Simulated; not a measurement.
# CaF2 (Fluorite, Fm-3m): lattice thermal conductivity, part 2 of 2

Wanted: κ(T), lifetimes and mean free paths for CaF2 (Fluorite).

What experiment has found for this phase:
- thermal conductivity 9.76 W/m/K near room temperature (given in “Predicting the lattice thermal conductivity of solids by solving the Boltzmann transport equation: AFLOW - AAPL an automated, accurate and efficient framework”, 2017, arXiv:1611.05481)

DFT LDA, scalar-relativistic, plane waves, PAW.

So far. Step 2 (A first coarse run): The start is under -6.5 GPa at this level and looks like an insulator or semiconductor on this mesh. Step 4 (Tight relaxation): The residual pressure is -0.0034 GPa, small enough for phonons. The relaxed cell has a = 5.326 Å (conventional setting).

### 6. Anharmonic force constants and conductivity

Pairs of atoms inside the cutoff are displaced in a supercell, the forces give the cubic constants, and these give the three-phonon rates of the Boltzmann equation.

input.yaml reads:

```yaml
crystal:
  lattice:
    - [0.0, 2.6629909465, 2.6629909465]
    - [2.6629909465, 0.0, 2.6629909465]
    - [2.6629909465, 2.6629909465, 0.0]
  atoms:
    - { symbol: Ca, position: [0.0, 0.0, 0.0] }
    - { symbol: F, position: [0.25, 0.25, 0.25] }
    - { symbol: F, position: [0.75, 0.75, 0.75] }
kpoints:
  mp_grid: { grid: [8, 8, 8] }
hamiltonian:
  xc: lda
scf:
  occupations: { method: fixed }
output:
  eigenvalues: true
phonons:
  method: fd
  dielectric: true
  qmesh: [8, 8, 8]
  temperatures: { t_max: 1000, t_step: 50 }
  qpath:
    path:
      - [[0.0, 0.0, 0.0], [0.5, 0.0, 0.5], [0.5, 0.25, 0.75], [0.375, 0.375, 0.75], [0.0, 0.0, 0.0], [0.5, 0.5, 0.5], [0.625, 0.25, 0.625], [0.5, 0.25, 0.75], [0.5, 0.5, 0.5], [0.375, 0.375, 0.75]]
      - [[0.625, 0.25, 0.625], [0.5, 0.0, 0.5]]
    npoints: 10
  third_order: { supercell: [4, 4, 4], pair_cutoff: 4.762 }
  lattice_thermal_conductivity:
    qmesh: [21, 21, 21]
    temperatures: [100.0, 150.0, 200.0, 300.0, 400.0, 500.0, 600.0, 800.0]
    isotope_mass_variance: [{ species: Ca, variance: 0.0002976 }, { species: F, variance: 0.0 }]
    solution: relaxation_time
```

Command:

```sh
dft run input.yaml --threads 18 --pin off --max-ram 92160MiB --backend cuda --events-out ev --progress --plain --runs-dir out
```

Numbers of over 12 decimals in the logs are rounded to 6 here.

The log of the run:

```text
Warning: phonons: the dynamical matrix that this run interpolates holds no multipole term above the dipole-dipole one, and a site of this crystal is no centre of inversion, so its interpolated transverse optical and acoustic branches and sound speeds can stay off near Gamma, and the density of states and the thermodynamics with them. What a run solves at a wave vector of phonons.qpoints, Gamma apart, where the deck admits one, is free of this, and under fd what a larger phonons.supercell samples
Warning: phonons.dielectric: true without phonons.rigid_motions: the static dielectric tensor ε⁰ will be withheld (ε∞, Z* and the rows of modes are given); for a crystal or a slab, whose only rigid motions are the translations, set phonons.rigid_motions: translations
Warning: phonons.third_order: as it is cut ahead of every solve, the batch solves 171 displaced supercells where 121 would do. It runs under 768 of the 3072 operations that the crystal's space group holds on the batch's supercell: the batch's rule counts something of the run as laid on the whole of a grid (at basis.xc_grid: 1 a core's charge, or its kinetic-energy density under a functional that reads it; or a nonlocal correlation kernel at every level), which only an operation that permutes or reverses the grid's axes can carry. The force constants lose no accuracy. For the smaller batch, where no nonlocal correlation is read, try basis.xc_grid above 1; [rest of the remark cut]
[...]
concurrent solve slots: 17 of 18 are kept, ahead of what memory takes: no pass of the eigensolver takes more rounds on 17
[...]
Crystal: 24 atoms, lattice volume = 302.154 Å³
Basis set: ecut = 420 eV, 5905 PW (Γ), FFT grids on a1, a2, 2a1−4a2+a3
Bands: 120, of which v1, the nominal top of the filled ones, is band 96 counted from 1 (95 counted from 0)
Symmetry: 16 space group operations
k-points: 34 of 64
[...]
SCF iter   1: F=—  HF=-26933.248613 eV  |F-HF|=—  |Δ(HF+E_count)|=         —  Δρ=2.26e-8  dr2=1.08e-12  ethr=1.00e-12  ⟨swp⟩=3.0  Hψ=10129  notcnv=0
[...]
SCF 1 converged in 2 iterations: F = -26933.248613 eV  dr2 = 1.70e-13
[...]
SCF 2 converged in 3 iterations: F = -3366.656076 eV  dr2 = 3.69e-12
[...]
q = [0.0000, 0.1250, -0.2500] (star 24, supercell 5; hermiticity 9.20e-17, symmetrization 1.65e-16): 120.19 126.25 209.70 267.21 295.05 305.85 307.34 340.50 432.98
[...]
joined force constants: q→R imaginary residual 4.10e-19
  density of states and harmonic sums: on the 24×24×24 q-mesh, interpolated from the force constants of a 8×8×8 supercell (with the dipole–dipole term)
  largest difference from the sums on the solved wave vectors: F 1.66e-3 eV, S 2.16e-6 and C_V 4.83e-7 eV/K
  zero-point energy: 0.149999 eV/cell   skipped modes (ω ≤ 0): 3   left out of the sums: 2.41e-5 of the cell's modes: C_V's classical limit lies that fraction below 3 k_B per atom; for a crystal, a wire or a layer, F and S can be off by more, and a phonons.interpolated_qmesh denser along its periods is the remedy for the sampling
--- Third-order force constants: 171 member SCFs in a 4×4×4 supercell (pair cutoff 4.762 Å, amplitude 0.03 Å, SCF threshold 1.00e-9 eV, Σ member SCF iterations 1385) ---
  symmetry images taken by strict's conditions (phonons.symmetry_images: auto; settled by a core's charge or kinetic-energy density on sites where symmetry forbids the force that would show it, while other sites can bear one)
  2787 force-constant blocks with the first atom in the home cell, fitted with 296 parameters over 31 symmetry orbits; no atom triplet left out
  sum-rule residual: 3.001e-1 → 1.595e-14 eV/Å³; symmetrization residual: 9.489e-3 eV/Å³; largest sum-rule correction relative to its orbit: 2.210e-1, on the orbit of the block of home site 0 with site 2 of cell (-2, -1, 0) and site 2 of cell (-2, -1, 0), whose norm before the correction was 4.577e-1 eV/Å³
--- Lattice thermal conductivity: 21×21×21 mesh (286 irreducible points), tetrahedron method ---
  three-phonon and isotope scattering only; four-phonon, boundary and, in a metal, phonon-electron scattering are left out
  each conductivity is what the modes' populations carry and what the coherences between them add
  conductivity (a third of the tensor's trace), W/(m K), in the relaxation-time approximation:
       T (K)   relaxation time
      100.00           51.0087
      150.00           28.0671
      200.00           20.1610
      300.00           13.3190
      400.00           10.0920
      500.00            8.1864
      600.00            6.9245
      800.00            5.3551
```

Elapsed: 9.3 min, on 1 × NVIDIA GB200 with 18 threads of Arm Neoverse V2, shared host; peak memory 8.4 GiB.

Numbers from this step:

```
lowest frequency on the path               : 0 cm⁻¹
zero-point energy                          : 0.1500 eV/cell
point group                                : m-3m
highest frequency                          : 486.6 cm⁻¹
Debye temperature from the second moment   : 524 K
κ at 300 K (relaxation time)               : 13.32 W/m/K
dipole term                                : run
mean free path at half of κ                : 9.03 nm
share of κ above the three lowest branches : 0.271
third-order blocks                         : 2787
periodic aliases dropped                   : 0
largest relative sum-rule correction       : 0.2210
displaced cells, third order               : 171
```

LO-TO term included. The phonon branches at the labelled points (cm⁻¹):

| point | branch 1 | branch 2 | branch 3 | branch 4 | branch 5 | branch 6 | branch 7 | branch 8 | branch 9 |
| --- | --- | --- | --- | --- | --- | --- | --- | --- | --- |
| Γ | 0 | 0 | 0 | 278 | 278 | 339 | 339 | 339 | 487 |
| X | 158 | 197 | 197 | 201 | 201 | 334 | 350 | 350 | 405 |
| W | 175 | 187 | 206 | 264 | 264 | 295 | 295 | 365 | 390 |
| K | 169 | 186 | 226 | 228 | 248 | 302 | 338 | 345 | 394 |
| Γ | 0 | 0 | 0 | 278 | 278 | 339 | 339 | 339 | 487 |
| L | 146 | 146 | 275 | 294 | 294 | 301 | 301 | 350 | 354 |
| U | 169 | 186 | 226 | 228 | 248 | 302 | 338 | 345 | 394 |
| W | 175 | 187 | 206 | 264 | 264 | 295 | 295 | 365 | 390 |
| L | 146 | 146 | 275 | 294 | 294 | 301 | 301 | 350 | 354 |
| K | 169 | 186 | 226 | 228 | 248 | 302 | 338 | 345 | 394 |
| jump to U | 169 | 186 | 226 | 228 | 248 | 302 | 338 | 345 | 394 |
| X | 158 | 197 | 197 | 201 | 201 | 334 | 350 | 350 | 405 |

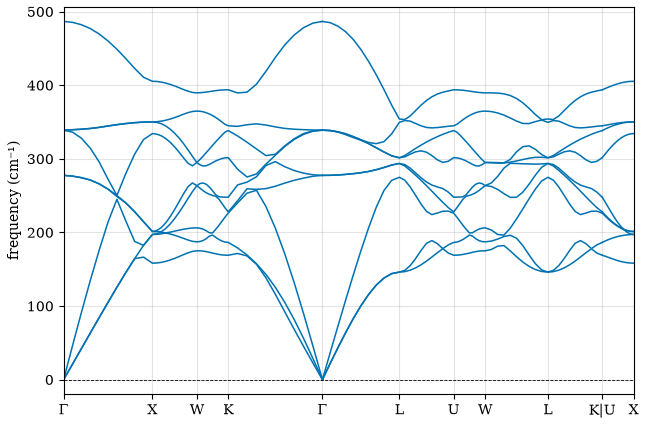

Phonon branches along the path.

Table of lattice thermal conductivity, RTA xx by temperature:

| temperature (K) | lattice thermal conductivity, RTA xx (W/m/K) |
| --- | --- |
| 100 | 51.0 |
| 150 | 28.1 |
| 200 | 20.2 |
| 300 | 13.3 |
| 400 | 10.1 |
| 500 | 8.19 |
| 600 | 6.92 |
| 800 | 5.36 |

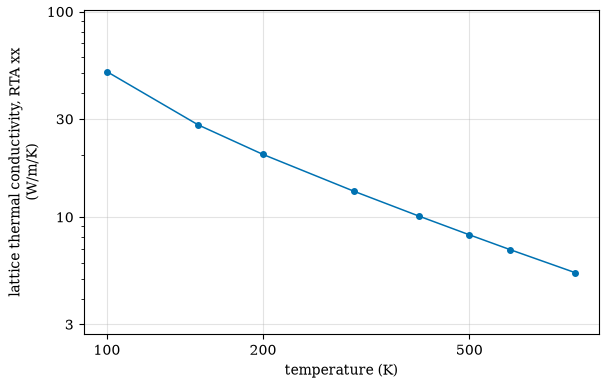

Lattice thermal conductivity, RTA xx, plotted against temperature.

The modes has structure finer than the step of the table below, so its rows give means over 25 cm⁻¹, whole bins alone (the curve runs from -10 to 510 cm⁻¹). Peaks (cm⁻¹: height): Ca 163.3: 0.0151, 294.1: 0.0202, 415.1: 0.00289; F 173.1: 0.0217, 343.1: 0.0565, 392.2: 0.0220.

Phonopy on the run's constants, 19x19x19 mesh, Gaussian sigma 3.7 cm⁻¹. Table of modes by wavenumber; means over each step; values in 1/cm⁻¹/cell:

| wavenumber (cm⁻¹) | Ca | F |
| --- | --- | --- |
| 25 | 1.9e-4 | 1.8e-4 |
| 50 | 7.7e-4 | 7.1e-4 |
| 75 | 0.00173 | 0.00157 |
| 100 | 0.00338 | 0.00286 |
| 125 | 0.00650 | 0.00497 |
| 150 | 0.0133 | 0.00898 |
| 175 | 0.0139 | 0.0183 |
| 200 | 0.00785 | 0.0132 |
| 225 | 0.00711 | 0.0145 |
| 250 | 0.0163 | 0.0222 |
| 275 | 0.0168 | 0.0270 |
| 300 | 0.0161 | 0.0264 |
| 325 | 0.00422 | 0.0289 |
| 350 | 0.00236 | 0.0386 |
| 375 | 8.2e-4 | 0.00626 |
| 400 | 0.00258 | 0.0153 |
| 425 | 0.00272 | 0.00554 |
| 450 | 0.00219 | 0.00300 |
| 475 | 0.00116 | 0.00133 |

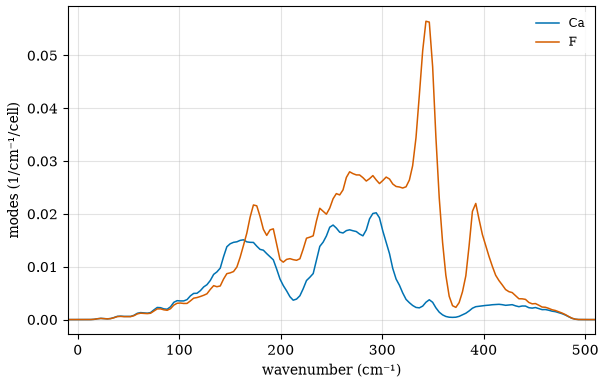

Modes against wavenumber.

Distinct triplets, nearest first. Third order norms, by row:

| sites | side 1 (Å) | side 2 (Å) | side 3 (Å) | norm of the 27 components (eV/Å³) |
| --- | --- | --- | --- | --- |
| Ca-Ca-Ca | 0 | 0 | 0 | 0 |
| F-F-F | 0 | 0 | 0 | 36.61 |
| Ca-F-F | 0 | 2.31 | 2.31 | 16.3 |
| Ca-F-Ca | 0 | 2.31 | 2.31 | 16.69 |
| Ca-F-F | 2.31 | 2.31 | 2.66 | 0.372 |
| F-F-F | 0 | 2.66 | 2.66 | 4.155 |
| Ca-F-F | 2.31 | 2.31 | 3.77 | 0.441 |
| Ca-F-Ca | 2.31 | 2.31 | 3.77 | 0.596 |
| F-F-F | 2.66 | 2.66 | 3.77 | 0.093 |
| Ca-Ca-Ca | 0 | 3.77 | 3.77 | 1.961 |
| Ca-Ca-Ca | 3.77 | 3.77 | 3.77 | 0.144 |
| F-F-F | 0 | 3.77 | 3.77 | 0.462 |
| F-F-F | 3.77 | 3.77 | 3.77 | 0.01 |
| F-F-F | 3.77 | 3.77 | 3.77 | 0.035 |
| Ca-F-F | 2.31 | 2.66 | 4.42 | 0.233 |
| Ca-F-F | 2.31 | 3.77 | 4.42 | 0.081 |
| Ca-F-Ca | 2.31 | 3.77 | 4.42 | 0.162 |
| Ca-F-F | 0 | 4.42 | 4.42 | 0.408 |
| Ca-F-F | 3.77 | 4.42 | 4.42 | 0.021 |
| Ca-F-F | 3.77 | 4.42 | 4.42 | 0.014 |
| Ca-F-F | 2.66 | 4.42 | 4.42 | 0.039 |
| Ca-F-Ca | 3.77 | 4.42 | 4.42 | 0.048 |
| Ca-F-Ca | 3.77 | 4.42 | 4.42 | 0.019 |
| Ca-F-Ca | 0 | 4.42 | 4.42 | 0.402 |
| Ca-F-F | 2.31 | 2.31 | 4.61 | 0.549 |
| F-F-F | 2.66 | 3.77 | 4.61 | 0.027 |
| F-F-F | 2.66 | 3.77 | 4.61 | 0.073 |
| Ca-F-F | 4.42 | 4.42 | 4.61 | 0.026 |
| Ca-F-F | 2.31 | 4.42 | 4.61 | 0.057 |
| F-F-F | 0 | 4.61 | 4.61 | 0.144 |

Born charge (rows field, columns displacement) (e), principal values of the symmetric part by kind of site:

| atom | atoms with these values | low | middle | high | mean |
| --- | --- | --- | --- | --- | --- |
| Ca1 | 1 | 2.38 | 2.38 | 2.38 | 2.38 |
| F2 | 2 | -1.19 | -1.19 | -1.19 | -1.19 |

In full for F2:

```
-1.19  0.00  0.00
 0.00 -1.19  0.00
 0.00  0.00 -1.19
```

RTA, 300 K. Kappa by branch, by row:

| branch (by rank) | mean frequency (THz) | mean rms speed (km/s) | median lifetime (ps) | share of kappa |
| --- | --- | --- | --- | --- |
| 1 | 4.38 | 2.26 | 1.7 | 0.151 |
| 2 | 4.72 | 2.68 | 2.16 | 0.284 |
| 3 | 6.38 | 3.43 | 1.79 | 0.294 |
| 4 | 7.65 | 1.74 | 1.79 | 0.052 |
| 5 | 8.06 | 2.32 | 1.75 | 0.091 |
| 6 | 8.92 | 2.18 | 1.37 | 0.071 |
| 7 | 9.7 | 1.9 | 1.07 | 0.038 |
| 8 | 10.39 | 0.93 | 0.991 | 0.008 |
| 9 | 12.35 | 2.1 | 0.295 | 0.011 |

Table of spectral kappa at 300 K, relaxation time (W/m/K/THz) by frequency; read off at these points:

| frequency (THz) | spectral kappa at 300 K, relaxation time (W/m/K/THz) |
| --- | --- |
| 0.25 | 0 |
| 1.25 | 2.02 |
| 2.25 | 1.57 |
| 2.75 | 1.67 |
| 3.75 | 1.40 |
| 4.75 | 1.22 |
| 5.75 | 1.23 |
| 6.75 | 1.25 |
| 8.25 | 1.67 |
| 9.25 | 0.942 |
| 10.25 | 0.237 |
| 11.25 | 0.0418 |
| 12.75 | 0.0357 |
| 13.75 | 0.00962 |
| 14.75 | 1.1e-5 |

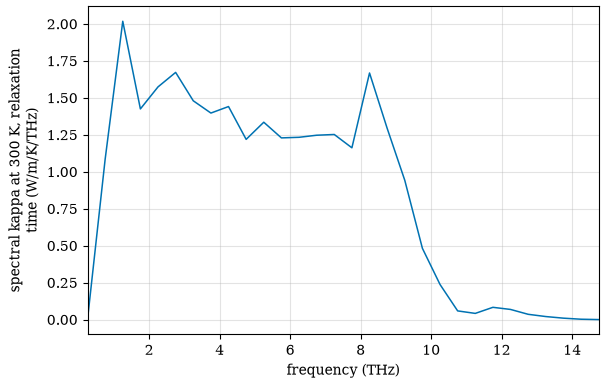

Spectral kappa at 300 K, relaxation time (W/m/K/THz) against frequency.

Relaxation-time solution. Table of share of κ carried by shorter paths by mean free path:

| mean free path (nm) | 100 K | 300 K | 800 K |
| --- | --- | --- | --- |
| 0.316 | 0 | 0 | 0.011 |
| 0.681 | 0 | 0.005 | 0.037 |
| 1.47 | 0 | 0.02 | 0.236 |
| 3.16 | 0.002 | 0.118 | 0.517 |
| 6.81 | 0.009 | 0.407 | 0.712 |
| 14.7 | 0.049 | 0.632 | 0.799 |
| 31.6 | 0.205 | 0.748 | 0.893 |
| 46.4 | 0.288 | 0.789 | 0.905 |
| 100 | 0.445 | 0.881 | 0.935 |
| 215 | 0.572 | 0.928 | 1 |
| 464 | 0.69 | 0.965 | 1 |
| 1000 | 0.795 | 1 | 1 |
| 2150 | 0.862 | 1 | 1 |
| 4640 | 1 | 1 | 1 |

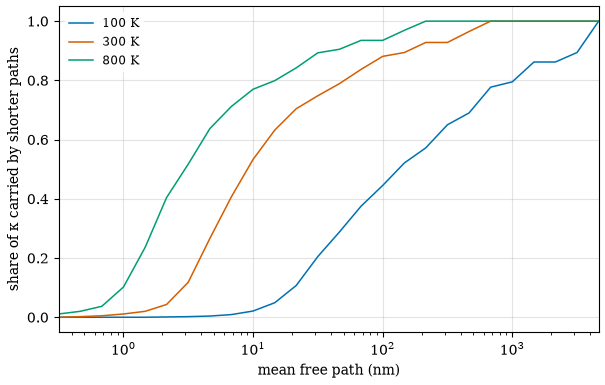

Share of κ carried by shorter paths, plotted against mean free path.

300 K; a sample spread over frequency. Mode lifetimes, by row, the first 40 of 90 rows:

| q1 | q2 | q3 | branch | frequency (THz) | rms speed (km/s) | three-phonon rate (1/ps) | isotope rate (1/ps) | lifetime (ps) | mean free path (nm) |
| --- | --- | --- | --- | --- | --- | --- | --- | --- | --- |
| 0 | 0.0476 | 0.0476 | 1 | 0.601 | 3.36 | 0.0278 | 3.89e-7 | 36 | 121 |
| 0.0476 | 0.0952 | 0.1905 | 1 | 1.832 | 3.55 | 0.206 | 6.09e-5 | 4.86 | 17.3 |
| 0 | 0.1429 | 0.2381 | 1 | 2.596 | 3.33 | 0.328 | 2.63e-4 | 3.04 | 10.1 |
| 0 | 0.1429 | 0.2857 | 1 | 3.048 | 3.19 | 0.39 | 5.56e-4 | 2.56 | 8.16 |
| 0 | 0.2381 | 0.2857 | 2 | 3.377 | 3.47 | 0.641 | 8.36e-4 | 1.56 | 5.4 |
| 0.0476 | 0.1429 | -0.2381 | 1 | 3.67 | 3.18 | 0.547 | 0.00137 | 1.82 | 5.8 |
| 0 | 0.0476 | -0.3333 | 2 | 3.927 | 2.12 | 0.2 | 0.00253 | 4.94 | 10.5 |
| 0 | 0.1905 | -0.2381 | 2 | 4.146 | 2.51 | 0.206 | 0.00376 | 4.77 | 12 |
| 0.0476 | 0.0952 | 0.4286 | 2 | 4.323 | 2.68 | 0.296 | 0.00482 | 3.32 | 8.91 |
| 0 | 0.2381 | 0.381 | 2 | 4.433 | 3.85 | 0.722 | 0.00488 | 1.38 | 5.3 |
| 0.0476 | 0.0952 | 0.4762 | 2 | 4.556 | 2.47 | 0.305 | 0.00707 | 3.2 | 7.92 |
| 0 | 0.381 | 0.381 | 1 | 4.715 | 3.03 | 0.883 | 0.00534 | 1.13 | 3.41 |
| 0 | 0.0952 | 0.2381 | 3 | 4.827 | 5.87 | 0.514 | 0.00616 | 1.92 | 11.3 |
| 0.0476 | 0.2381 | -0.4286 | 1 | 4.95 | 1.7 | 0.453 | 0.00887 | 2.17 | 3.69 |
| 0.0476 | 0.1429 | -0.4286 | 2 | 5.04 | 2.87 | 0.362 | 0.00827 | 2.7 | 7.75 |
| 0 | 0.3333 | -0.3333 | 1 | 5.137 | 0.08 | 1.36 | 6.44e-4 | 0.733 | 0.0604 |
| 0 | 0.4286 | 0.4286 | 1 | 5.225 | 3.33 | 2.34 | 1.10e-28 | 0.427 | 1.42 |
| 0.0476 | 0.4286 | 0.4762 | 2 | 5.309 | 1.63 | 1.02 | 0.00476 | 0.979 | 1.6 |
| 0 | 0.1905 | 0.4762 | 2 | 5.405 | 3.27 | 0.432 | 0.00663 | 2.28 | 7.45 |
| 0 | 0.381 | -0.4762 | 2 | 5.533 | 2.32 | 0.542 | 0.00838 | 1.82 | 4.23 |
| 0.1905 | 0.4286 | -0.3333 | 2 | 5.666 | 0.43 | 1.05 | 3.43e-4 | 0.949 | 0.407 |
| 0 | 0.1429 | 0.2857 | 3 | 5.777 | 5.33 | 0.4 | 0.0076 | 2.45 | 13.1 |
| 0.1905 | 0.4286 | -0.2381 | 3 | 5.872 | 1.95 | 0.374 | 0.00722 | 2.63 | 5.11 |
| 0.0476 | 0.3333 | 0.4762 | 3 | 6.034 | 4.29 | 1.36 | 2.69e-5 | 0.734 | 3.15 |
| 0.0476 | 0.4762 | -0.4762 | 4 | 6.229 | 2.43 | 0.393 | 0.00191 | 2.53 | 6.14 |
| 0 | 0.381 | -0.4286 | 3 | 6.405 | 2.57 | 0.513 | 7.46e-4 | 1.95 | 5 |
| 0.1429 | 0.2857 | -0.4286 | 3 | 6.619 | 3.75 | 1.53 | 6.10e-4 | 0.653 | 2.45 |
| 0.0476 | 0.3333 | 0.381 | 3 | 6.778 | 4.69 | 1.63 | 1.47e-6 | 0.613 | 2.88 |
| 0.1429 | 0.3333 | 0.4762 | 3 | 6.9 | 4.48 | 1.61 | 3.54e-5 | 0.622 | 2.78 |
| 0 | 0.2381 | -0.381 | 3 | 7.024 | 2.45 | 0.566 | 0.0086 | 1.74 | 4.25 |
| 0 | 0.1429 | -0.3333 | 3 | 7.118 | 0.98 | 0.602 | 0.0137 | 1.63 | 1.59 |
| 0.0952 | 0.3333 | -0.4762 | 4 | 7.225 | 1.54 | 0.674 | 0.0113 | 1.46 | 2.25 |
| 0 | 0.381 | -0.381 | 5 | 7.329 | 3.2 | 0.413 | 0.0228 | 2.29 | 7.33 |
| 0.0952 | 0.2857 | -0.381 | 4 | 7.412 | 0.45 | 0.659 | 0.0206 | 1.47 | 0.659 |
| 0 | 0.2857 | 0.4762 | 5 | 7.474 | 1.58 | 0.668 | 0.0189 | 1.46 | 2.3 |
| 0 | 0.2857 | 0.2857 | 5 | 7.58 | 1.42 | 0.627 | 0.0149 | 1.56 | 2.21 |
| 0 | 0.2857 | -0.3333 | 4 | 7.662 | 2.45 | 0.867 | 1.44e-4 | 1.15 | 2.83 |
| 0 | 0.2381 | -0.4762 | 5 | 7.745 | 0.96 | 0.75 | 0.0153 | 1.31 | 1.26 |
| 0.0952 | 0.2381 | 0.3333 | 4 | 7.805 | 1.05 | 0.485 | 0.0187 | 1.98 | 2.09 |
| 0.0952 | 0.1905 | 0.3333 | 4 | 7.899 | 0.94 | 0.438 | 0.0148 | 2.21 | 2.07 |

Without the LO-TO term. Gamma linewidths, by row:

| branch | frequency (cm⁻¹) | three-phonon rate (1/ps) | isotope rate (1/ps) | FWHM (cm⁻¹) |
| --- | --- | --- | --- | --- |
| 4 | 277.5 | 0.349 | 0.0189 | 1.95 |
| 5 | 277.5 | 0.349 | 0.0189 | 1.95 |
| 6 | 277.5 | 0.349 | 0.0189 | 1.95 |
| 7 | 338.9 | 0.808 | 2.14e-33 | 4.29 |
| 8 | 338.9 | 0.808 | 2.14e-33 | 4.29 |
| 9 | 338.9 | 0.808 | 2.14e-33 | 4.29 |

W/m/K, third of the trace; RTA populations with a boundary rate v/L added to each mode (Matthiessen's rule). Kappa by grain size, by row:

| T (K) | bulk | 10 nm | 30 nm | 100 nm | 300 nm | 1000 nm | 10000 nm | 100000 nm |
| --- | --- | --- | --- | --- | --- | --- | --- | --- |
| 100 | 50.85 | 6.383 | 12.78 | 21.91 | 30.36 | 38.41 | 48.01 | 50.5 |
| 300 | 12.86 | 6.056 | 8.437 | 10.38 | 11.55 | 12.31 | 12.79 | 12.85 |
| 600 | 6.375 | 3.948 | 4.929 | 5.64 | 6.029 | 6.248 | 6.361 | 6.374 |

W/m/K, third of the trace; RTA populations with the isotope rates scaled. Kappa by mass disorder, by row:

| T (K) | no isotopes | as typed | variance x 3 | variance x 10 | variance x 30 |
| --- | --- | --- | --- | --- | --- |
| 100 | 52.41 | 50.85 | 48.3 | 42.42 | 34.15 |
| 300 | 12.97 | 12.86 | 12.63 | 11.99 | 10.74 |
| 600 | 6.405 | 6.375 | 6.319 | 6.14 | 5.743 |

At 300 K the relaxation-time value is 13.3 W/(m K).

### 7. Outcome

- highest frequency: 486.6 cm⁻¹
- Debye temperature from the second moment: 524 K
- κ at 300 K (relaxation time): 13.32 W/m/K
- mean free path at half of κ: 9.03 nm
- share of κ above the three lowest branches: 0.271

**Reading.** The lattice of CaF2 (Fluorite) conducts 13.3 W/(m K) at 300 K by LDA (mean over directions, relaxation-time solution). Above 300 K the relaxation-time κ falls as T^-0.93, near the 1/T law of three-phonon scattering. Grains of 100 nm would keep 81 % of the bulk value at 300 K, and grains of 1 µm 96 %. Removing the natural isotope disorder raises κ at 300 K by 1 %. A measured thermal conductivity near room temperature is 9.76 W/m/K (arXiv:1611.05481); the calculated 13.3 W/m/K differs by +36 %. The relaxed cell is 7 % smaller in volume than the database cell, which stiffens most phonons and usually raises κ; no run here tested that. Four-phonon, defect and boundary scattering, which are left out, would lower the calculated value; thermal expansion is left out too. The last run computed the relaxation-time solution alone; it counts normal processes as resistive, so the full solution usually lies higher, most of all in good conductors. The sum rules changed one orbit of cubic constants by up to 22 %; by the manual a large change points to a short cutoff or, on a small and distant orbit, to noisy forces. The conductivities include the coherence part between close branches; the shares for grains, isotopes, branches and paths are of the relaxation-time populations alone. Cubic couplings among atoms farther apart than the pair cutoff are dropped, and neither the cutoff nor the q-mesh was shown to be converged here. The interpolation has no quadrupole term, so branches near the zone centre are less sure, since this crystal has sites that are not centres of inversion. The PAW files were made for PBE and are used here under another functional, for which the program regenerates the frozen cores. The cell of these runs is 7 % smaller in volume than the database cell; frequencies and all that rests on them shift with it.

[Logs are printed without paths, hosts, clocks, repeated set-up lines and the standing remarks that a program may print on its own settings, such as how far it seeks lower states.]

[Hosts, paths, dates, database ids (printed as entryN), source tags and the programs' standing remarks are cut or masked in the printed files.]

[A step with changed settings may run another functional than the one named; its input shows which.]
